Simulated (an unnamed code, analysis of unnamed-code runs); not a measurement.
**Formation energy and levels of the vacancy V_O (site 1) in TaAlO4 (C2/m)**

Wanted: the transition levels of a vacancy in TaAlO4 (C2/m), from a cell of 24 host atoms with 1 O taken out.

Method: place-levels on LDA runs: charge-transition levels and formation energies with image-charge correction and potential alignment at the atomic sites, in the unnamed code.

## Step 1: The starting structure

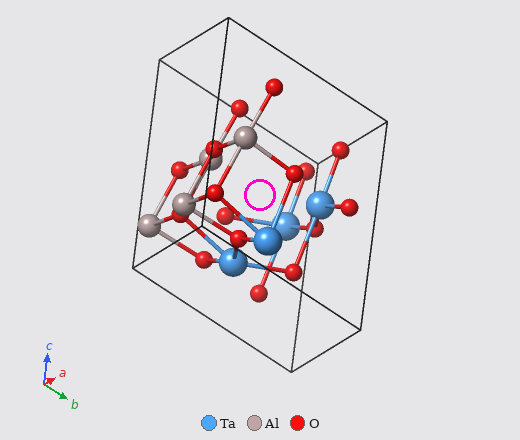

Start, viewed from a free direction; tantalum blue, aluminium light grey, oxygen red. A ring marks the centre wherever it is empty. Some periodic images of atoms are drawn too.

The cell holds 23 atoms: 4 Ta, 4 Al and 15 O. Its edges and angles: a = 7.500 Å, b = 6.311 Å, c = 6.403 Å, α = 106.9°, β = 90.0°, γ = 107.3°. It derives from TaAlO4 (space group C2/m). Nearest the centre at fractional (0.471, 0.884, 0.134): Al3 at 1.83 Å, Ta13 at 1.88 Å, Ta1 at 2.24 Å, O19 at 2.52 Å, O11 at 2.56 Å, O9 at 2.66 Å, O5 at 2.80 Å, O16 at 2.80 Å.

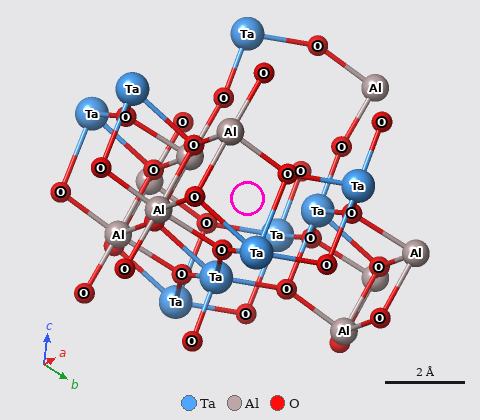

The atoms within 5 Å of the centre. A ring marks the centre wherever it is empty.

Structure file:

```xyz
23
Lattice="0.0000 -7.4998 0.0000 -6.0259 1.8750 -0.0010 1.9514 0.0000 -6.0986" Properties=species:S:1:pos:R:3 pbc="T T T"
Ta   -3.2505   -1.8750   -4.6846
Ta   -0.8240    0.0000   -1.4150
Al   -3.2562   -1.8750   -1.0924
Al   -0.8183    0.0000   -5.0071
O    -2.7566    0.0000   -4.8676
O    -1.3179   -1.8750   -1.2320
O     0.9931    0.0000   -5.2816
O    -0.6766    0.0000   -3.2100
O    -3.3979   -1.8750   -2.8896
O    -2.8877    0.0000   -0.8675
O    -1.1868   -1.8750   -5.2320
Ta   -3.2505   -5.6249   -4.6846
Ta   -0.8240   -3.7499   -1.4150
Al   -3.2562   -5.6249   -1.0924
Al   -0.8183   -3.7499   -5.0071
O    -2.7566   -3.7499   -4.8676
O    -1.3179   -5.6249   -1.2320
O    -5.0676   -5.6249   -0.8180
O     0.9931   -3.7499   -5.2816
O    -0.6766   -3.7499   -3.2100
O    -3.3979   -5.6249   -2.8896
O    -2.8877   -3.7499   -0.8675
O    -1.1868   -5.6249   -5.2320
```

Screening for the image-charge correction: ε∞ = principal values (3.66, 3.99, 4.06), ε0 = principal values (8.91, 10.89, 13.23), computed on the host (DFPT, PBEsol, on the LDA cell), and a cell off the functional's own equilibrium shifts the ionic part.

The cell's shortest repeat is 6.3 Å.

## Step 2: What was run first

A transition level is the Fermi level at which two charge states cost the same, so each charge needs its own total energy, at its own relaxed structure.

Each atom starts 0.08 Å or so off its site in a random direction. Forces are taken at the zone centre alone. The cell holds 1 electron fewer than the neutral one, with a uniform background that keeps it neutral on the whole. The electron count is odd, so at least one spin is unpaired; this run locks the moment at 1 μB.

The sampling was tested on the host first: at the k-points planned (1x1x1 Gamma-centred) its energy lies 0.009 eV an atom from the dense-mesh value, under the bound of 0.02 eV set for this test; that bounds the host's error, not the defect's.

One state's input; the others differ in charge, spin, start and seed, and in occupations where the table says so.

qp1_M1.relax_smeared/input.yaml reads:

```yaml
crystal:
  lattice:
    - [0.0, -3.74990733, 0.0]
    - [-6.02588643, 1.87495366, -0.0010165]
    - [1.95138911, 0.0, -6.0985647]
  atoms:
    - { symbol: Ta, position: [0.89406286, 0.78812572, 0.76801981] }
    - { symbol: Ta, position: [0.10593714, 0.21187428, 0.23198019] }
    - { symbol: Al, position: [0.79917549, 0.59835097, 0.17903095] }
    - { symbol: Al, position: [0.20082451, 0.40164903, 0.82096905] }
    - { symbol: O, position: [0.35794904, 0.71589809, 0.7980371] }
    - { symbol: O, position: [0.64205096, 0.28410191, 0.2019629] }
    - { symbol: O, position: [0.94218003, 0.88436006, 0.13397968] }
    - { symbol: O, position: [0.05781997, 0.11563994, 0.86602032] }
    - { symbol: O, position: [0.14135849, 0.28271698, 0.52630872] }
    - { symbol: O, position: [0.85864151, 0.71728302, 0.47369128] }
    - { symbol: O, position: [0.26262704, 0.52525409, 0.14216462] }
    - { symbol: O, position: [0.73737296, 0.47474591, 0.85783538] }
  supercell: [2, 1, 1]
  defects: [{ vacancy: 6 }]
total_charge: 1
basis:
  ecutwfc: 420
  xc_grid: 2
hamiltonian:
  xc: lda
kpoints:
  mp_grid: { grid: [1, 1, 1] }
magnetization:
  spin_polarized: true
  initial_magnetization: 1
  spin_locking: { lock_magnetization: hard }
scf:
  occupations: { method: fermi_dirac, width: 0.01 }
  max_iter: 80
output:
  forces: true
  charged_corrections:
    epsilon: [[3.73, 0.0, 0.13], [0.0, 4.06, 0.0], [0.13, 0.0, 3.92]]
    static_epsilon: [[9.93, 0.0, 0.99], [0.0, 13.23, 0.0], [0.99, 0.0, 9.87]]
relax:
  f_tol: 0.01
  max_steps: 80
  random_displacement: { amplitude: 0.08, seed: 7 }
checkpoint:
  write: "../qp1_M1.relax_smeared.run"
  compress: false
  write_wavefunctions: true
  write_every: 100000
```

On the command line:

```sh
$ dft run input.yaml --threads 4 --pin off --max-ram 7536MiB --backend cpu --events-out ev --progress --plain --runs-dir out
```

The run of this state that the levels use, under LDA:

qp1_M1.point/input.yaml reads:

```yaml
crystal:
  checkpoint: "../qp1_M1.relax_smeared.run"
  host: checkpoint
total_charge: 1
basis:
  ecutwfc: 420
  xc_grid: 2
hamiltonian:
  xc: lda
kpoints:
  mp_grid: { grid: [1, 1, 1] }
magnetization:
  spin_polarized: true
  initial_magnetization: 1
  spin_locking: { lock_magnetization: hard }
scf:
  occupations: { method: fermi_dirac, width: 0.01 }
  max_iter: 80
output:
  forces: true
  eigenvalues: true
  charged_corrections:
    epsilon: [[3.73, 0.0, 0.13], [0.0, 4.06, 0.0], [0.13, 0.0, 3.92]]
    static_epsilon: [[9.93, 0.0, 0.99], [0.0, 13.23, 0.0], [0.99, 0.0, 9.87]]
    defect_position: [0.47109, 0.88436, 0.13398]
  eigenstates: { localisation: true }
  populations: true
  efg: {}
  band_densities: [{ bands: [v1, v1] }, { bands: [c1, c1] }]
  write_density: true
  write_potential: true
  volumetric_format: npy
  elf: true
checkpoint:
  write: "../qp1_M1.point.run"
  compress: false
  write_wavefunctions: false
  write_every: 100000
```

Relaxations under LDA at the zone centre alone; times on 4 threads of AMD EPYC 9R45, shared host:

```
charge  moment (μB)  occupations    outcome  steps  largest displacement against the far atoms (Å)   time
    +1            1  fermi-dirac  converged     10                                            0.30  5.9 s
     0            0  fermi-dirac  converged     14                                            0.24  4.8 s
```

Single points under LDA at the zone centre alone; times on 4 threads of AMD EPYC 9R45, shared host:

```
charge  moment (μB)  occupations    outcome    time
    +1            1  fermi-dirac  converged   2.9 s
     0            0  fermi-dirac  converged  0.64 s
```

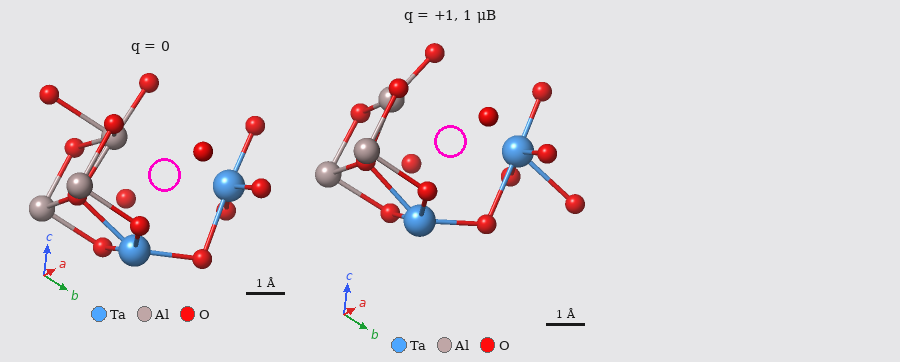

The structures near the centre after relaxation with LDA, by charge. A ring marks the centre wherever it is empty. Bonds to atoms that aren't drawn are left out.

Distances (Å) from the ideal centre to the nearest atoms after relaxation with LDA:

| charge | moment (μB) | 1. | 2. | 3. | 4. | 5. | 6. |
| --- | --- | --- | --- | --- | --- | --- | --- |
| 0 | 0 | Al 1.71 | Ta 1.79 | Ta 2.25 | O 2.46 | O 2.52 | O 2.52 |
| +1 | 1 | Ta 1.88 | Al 1.96 | Ta 2.36 | O 2.42 | O 2.42 | O 2.46 |

## Step 3: Levels against the band edges, LDA

A charged cell interacts with its images and the background, and its potential has another zero than the host's. place-levels removes the first by a point-charge model, screened by the static dielectric constant since the ions have relaxed around the charge, and the second by comparing potentials at atoms far from the defect.

The host is a run of the defect-free crystal in the same cutoffs, grids and k-points, so that basis and sampling errors cancel in part in the differences. The host is run in a cell of 12 atoms on a matching mesh. Its band edges are searched through the zone by a band path, so the gap is smaller than, or equal to, that on the mesh. Chemical potentials are energies per atom of O (O2 molecule), run with the same functional and cutoff.

levels.point.yaml reads:

```yaml
host:
  run: host.point.run
states: [qp1_M1.point.run, q0.point.run]
geometry_from:
  qp1_M1.point.run: qp1_M1.relax_smeared.run
  q0.point.run: q0.relax_smeared.run
  host.point.run: host.relax.run
chemical_potentials:
  O:
    energy: -552.351713
    dataset: "<sha256 of the dataset>"
epsilon:
  - [3.73, 0.0, 0.13]
  - [0.0, 4.06, 0.0]
  - [0.13, 0.0, 3.92]
static_epsilon:
  - [9.93, 0.0, 0.99]
  - [0.0, 13.23, 0.0]
  - [0.99, 0.0, 9.87]
vertical:
  - { from: qp1_M1.point.run, to: qp1_M1.point_neutral.run }
```

On the command line:

```sh
$ dft place-levels levels.point.yaml -- --threads 4 --pin off --max-ram 7536MiB
```

Log:

```text
[... repeated set-up lines and file paths are left out, and long positions are rounded to six places ...]
(+1/0) 2.199 eV above the valence edge, 2.019 eV under the conduction edge
formation energy of charge +1: +3.982 eV with the Fermi level at the valence edge
formation energy of charge 0: +6.181 eV with the Fermi level at the valence edge
vertical +1 to 0: no energy, since no alignment is typed
  the change from vertical[0].from (qp1_M1.point.run) to vertical[0].to (qp1_M1.point_neutral.run): by its potential at epsilon [[3.73, 0, 0.13], [0, 4.06, 0], [0.13, 0, 3.92]] it stands at 0.496 0.897 0.152, with an rms radius of about 1.5 Å (0.3 1.1 0.9 Å [...]
  edges by lda, gap 4.218 eV; the host is sampled to repeats of 6.31 Å
  the defect's cells are sampled to repeats of 6.31 Å, like sampling
  charge +1: -49148.5968 eV with its correction of -0.040 eV, at epsilon [[9.93, 0, 0.99], [0, 13.23, 0], [0.99, 0, 9.87]], aligned at sites: -0.3318 eV, mean over 10 atomic sites at or beyond 3.16 Å from the host's site at [0.4685, 0.8862, 0.1375] by the [...]
  charge 0: +0.000 eV for its dipole among its images, +0.005 omitted
  of states[0] (qp1_M1.point.run): it parts from the run at its places by a charge that spreads by about 1.1 Å along one vector (1 Å or more is wide), by its potential at epsilon [[3.73, 0, 0.13], [0, 4.06, 0], [0.13, 0, 3.92]], taken for that of held ions [...]
  of states[1] (q0.point.run): its only k-point is the zone centre, where a defect's energies can be off by tenths of an eV or more: see "From the zone centre to a mesh" in the quickstart; [...]
  of vertical[0].from (qp1_M1.point.run): its only k-point is the zone centre, where a defect's energies can be off by tenths of an eV or more: see "From the zone centre to a mesh" in the quickstart; [...]
  of vertical[0].to (qp1_M1.point_neutral.run): its only k-point is the zone centre, where a defect's energies can be off by tenths of an eV or more: see "From the zone centre to a mesh" in the quickstart; [...]
```

Elapsed: 0.11 s, on 4 threads of AMD EPYC 9R45, shared host.

Levels between the charges placed, in eV above the valence top:

```csv
,gap (eV),(+1/0)
LDA,4.22,2.20
```

Corrections by state:

| charge | moment (μB) | image terms and alignment (eV) | band filling (eV) | ε used | over the lowest of its charge, as the program ranks them, band filling apart (eV) |
| --- | --- | --- | --- | --- | --- |
| +1 | 1.0 | -0.040 | - | principal values (8.91, 10.89, 13.23) | 0.000 |
| 0 | 0.0 | 0.000 | - | - | 0.000 |

The charged structures listed were also run neutral, and place-levels reads from each pair, by the potential or the spins, how wide the charge is by which they differ; that can be the carrier of either run.

| charge | rms radius (Å) | spread where it is widest against the cell (Å) | wide from (Å) | reading |
| --- | --- | --- | --- | --- |
| +1 | 1.5 | 1.13 | 0.99 | wide |

The neutral runs of these pairs need not share the spin of the lowest neutral state, and very wide values only mean spread over the cell.

From the program's caveats on the states, each cut to its opening words:

- charge +1 (1 μB): it parts from the run at its places by a charge that spreads by about 1.1 Å along one vector (1 Å or more is wide), by its potential at epsilon [[3.73, 0, [...]
- charge +1 (1 μB), 0: its only k-point is the zone centre, where a defect's energies can be off by tenths of an eV or more
- charge +1 (1 μB): its alignment with the host at atomic sites is doubtful: the mean over the far sites moves by +0.0576 eV from their farther parts to their nearer, more than [...]
- charge +1 (1 μB): the far atoms show a dipole or second moment of the defect's charge, for which the correction takes or leaves out 0.052 eV: further moments aren't read, and [...]
- charge +1 (1 μB): its displacements don't fall off away from the defect: farther atoms stand 0.023 Å off the host's places
- charge +1 (1 μB): flagged: stability check not made
- charge 0: its displacements don't fall off away from the defect: farther atoms stand 0.018 Å off the host's places

Chemical potentials of the elements' reference phases, run alike. Formation energies (elemental references), with the Fermi level at the valence top and at the conduction bottom (gap 4.22 eV):

```csv
charge,at valence top (eV),at conduction bottom (eV),correction included (eV)
+1,3.98,8.20,-0.04
0,6.18,6.18,0.00
```

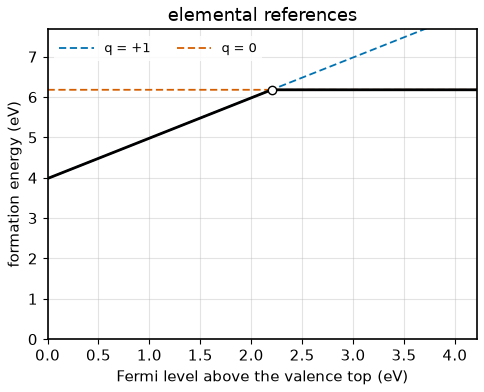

Formation energy against Fermi level; the thick line follows the lowest charge state and circles mark the transition levels.

## Step 4: Outcome

* gap of the host: 4.22 eV (LDA)
* level (plus 1/0): 2.20 eV above the valence top
* lowest of the charges placed, just above the valence top (0.02 eV): +1
* lowest of the charges placed, just below the conduction bottom (0.02 eV): 0
* lowest formation energy at mid-gap of the charges run, elemental references: 6.09 eV

Of the charges placed (0 and +1), the lowest changes at 2.20 eV (+1/0) above the valence top, in a gap of 4.22 eV. Charges above +1 and below 0 were not placed, so these runs say nothing of levels that involve them. States placed: +1 at 1 μB; 0 at 0 μB. Other spin states or structures, where not listed, weren't placed. The program doubts the alignment of potentials for at least one state, a sign that the cell is small. What this leaves open: sampling at the zone centre alone can move energies of charged and open-shell states by tenths of an eV or more in cells of this size; the images are only 6.3 Å apart; LDA makes the gap too small and tends to spread out bound carriers; where a gas molecule sets a chemical potential or the host's formation energy, its binding is uncorrected; spin–orbit coupling, which can matter with heavy atoms, is left out.

[Logs are printed without paths, hosts, clocks, repeated set-up lines and the standing remarks that a program may print on its own settings, such as how far it seeks lower states.]

[Hosts, paths, dates, database ids (printed as entryN), source tags and the programs' standing remarks are cut or masked in the printed files.]

[Where a table of states has a column of steps, it counts the stored structures, which are thinned; the runs took as many ionic steps or more.]

[A defect's name tells the site on which it was built; relaxed atoms can leave that site.]

[For some hosts the program warned that the k-mesh of the response run may be too coarse for force constants and the static dielectric constant; such warnings are not shown here.]
